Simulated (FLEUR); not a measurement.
# LaS: 5 runs along one coordinate

System: LaS (2 atoms in the cell).
Method: Kohn-Sham DFT of a periodic cell, LDA, all-electron, no spin polarisation (FLEUR MaX-R8.1 (later development tree)).

The 5 runs differ only in the geometry, by an even scaling of the cell at fixed fractional positions. The structure derives from an entry of the Crystallography Open Database.

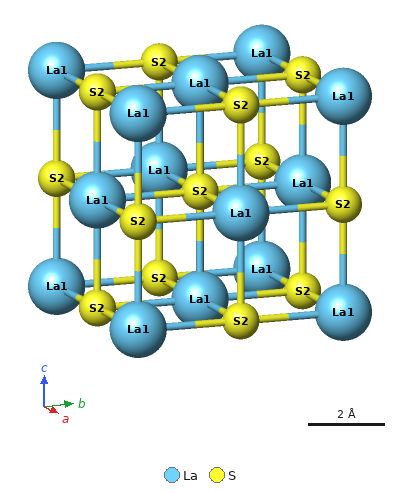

Figure 1. The structure of run 3 (ball-and-stick view of the cell 4 times as large as that of the calculation, set on its symmetry axes, seen slightly off an axis; atoms are numbered from 1 in the order of the input).

### Input of run 3
```
<?xml version="1.0" encoding="UTF-8" standalone="no"?>
<fleurInput fleurInputVersion="0.39">
   <comment>
      LaS                                                                                                 
   </comment>
   <calculationSetup>
      <cutoffs Kmax="4.6" Gmax="14.3" GmaxXC="14.3" numbands="0"/>
      <scfLoop itmax="60" minDistance="0.00001" maxIterBroyd="15" imix="Anderson" alpha="0.05" precondParam="0.0" spinf="2.0" sdNocoIR="T"/>
      <coreElectrons ctail="T" frcor="F" kcrel="0" coretail_lmax="0"/>
      <xcFunctional name="vwn" relativisticCorrections="F"/>
      <magnetism jspins="1"/>
      <soc l_soc="F" theta="0.0" phi="0.0" spav="F"/>
      <expertModes spex="0" secvar="F"/>
      <geometryOptimization l_f="F" forcealpha="1.0" forcemix="BFGS" epsdisp="0.00001" epsforce="0.00001"/>
      <ldaU l_linMix="F" mixParam="0.05" spinf="1.0"/>
   </calculationSetup>
   <cell>
      <bzIntegration valenceElectrons="17.0" mode="hist" fermiSmearingEnergy="0.00183747">
         <kPointListSelection listName="default-1"/>
         <!-- k-points included here -->
         <xi:include xmlns:xi="http://www.w3.org/2001/XInclude" href="kpts.xml"> </xi:include>
      </bzIntegration>
      <!-- symmetry operations included here -->
      <xi:include xmlns:xi="http://www.w3.org/2001/XInclude" href="sym.xml"> </xi:include>
      <bulkLattice scale="1.0000000000">
         <bravaisMatrix>
            <row-1>    0.0000000000000000     5.5312283667041999     5.5312283667041999</row-1>
            <row-2>    5.5312283667041999     0.0000000000000000     5.5312283667041999</row-2>
            <row-3>    5.5312283667041999     5.5312283667041999     0.0000000000000000</row-3>
         </bravaisMatrix>
      </bulkLattice>
   </cell>
   <atomSpecies>
      <species name="Lanthanum (La)" element="La" atomicNumber="57">
         <mtSphere radius="2.66" gridPoints="879" logIncrement="0.015"/>
         <atomicCutoffs lmax="11" lnonsphr="8"/>
         <electronConfig flipSpins="F">
            <coreConfig>(1s1/2) (2s1/2) (2p1/2) (2p3/2) (3s1/2) (3p1/2) (3p3/2) (4s1/2) (3d3/2) (3d5/2) (4p1/2) (4p3/2) (4d3/2) (4d5/2)</coreConfig>
            <valenceConfig>(5s1/2) (5p1/2) (5p3/2) (6s1/2) (5d3/2) (5d5/2)</valenceConfig>
            <stateOccupation state="(5d3/2)" spinUp="0.200000" spinDown="0.200000"/>
            <stateOccupation state="(5d5/2)" spinUp="0.300000" spinDown="0.300000"/>
         </electronConfig>
         <energyParameters s="6" p="5" d="5" f="4"/>
         <lo type="SCLO" l="0" n="5" eDeriv="0"/>
         <lo type="HELO" l="1" n="6" eDeriv="0"/>
         <lo type="HELO" l="1" n="6" eDeriv="1"/>
         <lo type="SCLO" l="2" n="5" eDeriv="2"/>
         <lo type="SCLO" l="3" n="4" eDeriv="2"/>
      </species>
      <species name="Sulfur (S)" element="S" atomicNumber="16">
         <mtSphere radius="2.13" gridPoints="727" logIncrement="0.016"/>
         <atomicCutoffs lmax="9" lnonsphr="7"/>
         <electronConfig flipSpins="F">
            <coreConfig>(1s1/2) (2s1/2) (2p1/2) (2p3/2)</coreConfig>
            <valenceConfig>(3s1/2) (3p1/2) (3p3/2)</valenceConfig>
            <stateOccupation state="(3p1/2)" spinUp="0.666667" spinDown="0.666667"/>
            <stateOccupation state="(3p3/2)" spinUp="1.333333" spinDown="1.333333"/>
         </electronConfig>
         <energyParameters s="3" p="3" d="3" f="4"/>
         <lo type="SCLO" l="0" n="3" eDeriv="2"/>
         <lo type="SCLO" l="1" n="3" eDeriv="2"/>
         <lo type="SCLO" l="2" n="3" eDeriv="2"/>
         <lo type="SCLO" l="3" n="4" eDeriv="2"/>
      </species>
   </atomSpecies>
   <atomGroups>
      <atomGroup species="Lanthanum (La)">
         <relPos label="                   1">.0000000000 .0000000000 .0000000000</relPos>
         <force calculate="T" relaxXYZ="TTT"/>
      </atomGroup>
      <atomGroup species="Sulfur (S)">
         <relPos label="                   2">1.000/2.000 1.000/2.000 1.000/2.000</relPos>
         <force calculate="T" relaxXYZ="TTT"/>
      </atomGroup>
   </atomGroups>
   <output dos="F" band="F" slice="F">
      <checks vchk="F" cdinf="F"/>
      <bandDOS minEnergy="-.5*Htr" maxEnergy="0.5*Htr" sigma="0.015" storeEVData="T"/>
      <vacuumDOS vacdos="F" integ="F" star="F" nstars="0" locx1="0.0" locy1="0.0" locx2="0.0" locy2="0.0" nstm="0" tworkf="0.0"/>
      <unfoldingBand unfoldBand="F" supercellX="1" supercellY="1" supercellZ="1"/>
      <plotting iplot="0" polar="F">
         <plot TwoD="T" vec1="  1.0  0.0  0.0" vec2="  0.0  1.0  0.0" vec3="  0.0  0.0  1.0" zero="  0.0  0.0  0.0" file="plot"/>
      </plotting>
      <chargeDensitySlicing numkpt="0" minEigenval="0.0" maxEigenval="0.0" nnne="0" pallst="F"/>
      <specialOutput eonly="F"/>
      <moessbauerParams electricFieldGradient="T" isomerShift="T" coreHyperfine="T" valenceHyperfine="T"/>
      <magneticCircularDichroism mcd="F" energyLo="-10.0" energyUp="0.0"/>
   </output>
  <!-- We include the file relax.xml here to enable relaxations (see documentation) -->
  <xi:include xmlns:xi="http://www.w3.org/2001/XInclude" href="relax.xml"> <xi:fallback/> </xi:include>
</fleurInput>
```

Command:
```bash
inpgen -f crystal.txt -profile fastHighL; fleur_MPI
```

Run 2 has the same physical settings and fractional positions; its lattice vectors (Å) are:
```
   0.000000    2.887441    2.887441
   2.887441    0.000000    2.887441
   2.887441    2.887441    0.000000
```

### Results, with one run withheld

| run | volume per atom (Å³) | free energy per atom, from the lowest run given (meV) |
| --- | --- | --- |
| 1 | 23.572 | 0.00 |
| 2 | 24.074 | ? |
| 3 | 25.077 | 10.98 |
| 4 | 26.080 | 43.72 |
| 5 | 26.581 | 66.12 |

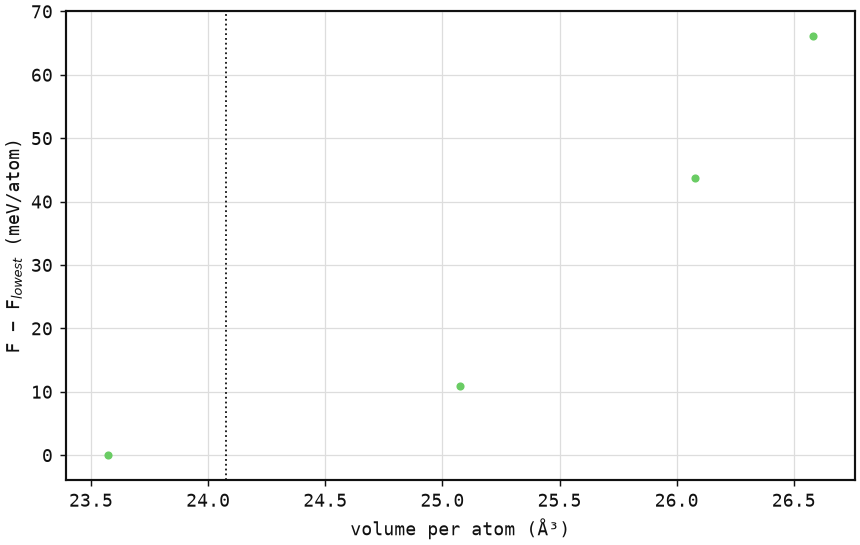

Figure 2. Free energy per atom of the runs given; the dotted line marks run 2.

Fit the runs given and predict run 2.

A quadratic polynomial in V^(−2/3) (the Birch–Murnaghan form), fitted to the 4 runs given, misses them by at most 0.04 meV per atom. With x = V^(−2/3) − 0.11609 Å⁻², it reads F = 16.217 − 8947.9 x + 1.0858e+06 x² (meV per atom). At run 2 it gives −2.14 meV per atom, and the run itself gives −2.24. The fit has its minimum at 23.993 Å³ per atom, where V d²F/dV² gives 93.1 GPa: the bulk modulus at this level, since symmetry fixes the shape and the positions.

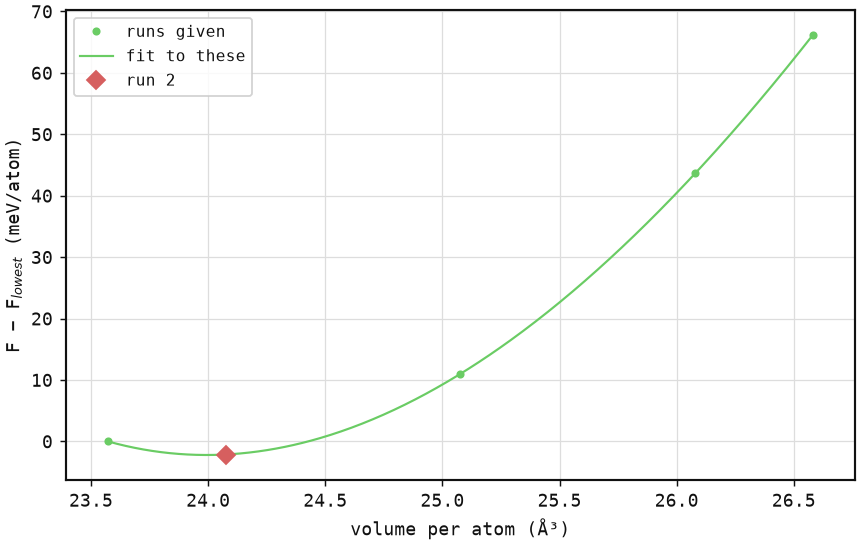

Figure 3. The fit and the withheld run.

### Output (run 2)
```
Welcome to FLEUR        (www.flapw.de)
      MaX-Release 8.1          (www.max-centre.eu)

 ========== k-point set info ==========
 Selected k-point list: default-1
 k-point list type: mesh
 8 x 8 x 8
 Number of k points: 29

 ------------Calculation Setup---------------------------
 Number of MPI-tasks      :            1
 Number of PE/node        :            1
 Number of OMP-threads    :            1
 Most efficient MPI parallelization for:
           1          29
 Additional eigenvalue parallelization possible
 Number of basis functions:          614
 Approximate size of matrices (H+S) per k-point:         0.006 GB
 --------------------------------------------------------

 Iteration:     1   Distance:       5.48699317 me/bohr^3

 Iteration:     2   Distance:       5.03425857 me/bohr^3

 Iteration:     3   Distance:       2.50014105 me/bohr^3

 Iteration:     4   Distance:       0.97593188 me/bohr^3

 Iteration:     5   Distance:       0.86109578 me/bohr^3

 Iteration:     6   Distance:       0.22981022 me/bohr^3

 Iteration:     7   Distance:       0.12191847 me/bohr^3

 Iteration:     8   Distance:       0.01249194 me/bohr^3

 Iteration:     9   Distance:       0.00709197 me/bohr^3

 Iteration:    10   Distance:       0.00275680 me/bohr^3

 Iteration:    11   Distance:       0.00021240 me/bohr^3

 Iteration:    12   Distance:       0.00025261 me/bohr^3

 Iteration:    13   Distance:       0.00001310 me/bohr^3

 Iteration:    14   Distance:       0.00001273 me/bohr^3

 Iteration:    15   Distance:       0.00000176 me/bohr^3

 ********************************************************************
 Run finished successfully
 Stop message:
   all done
 ********************************************************************
```

Notes: The cell holds an odd number of electrons but the run has no spin polarisation, so it comes out as a metal.

Run times: 5 timed runs behind this (LDA equation of state; inputs of 2 atoms) needed 44 to 88 s of wall time each (median 75 s), on one thread of Intel Xeon Platinum 8375C (Ice Lake). The hosts were shared with other jobs, which can slow a run.
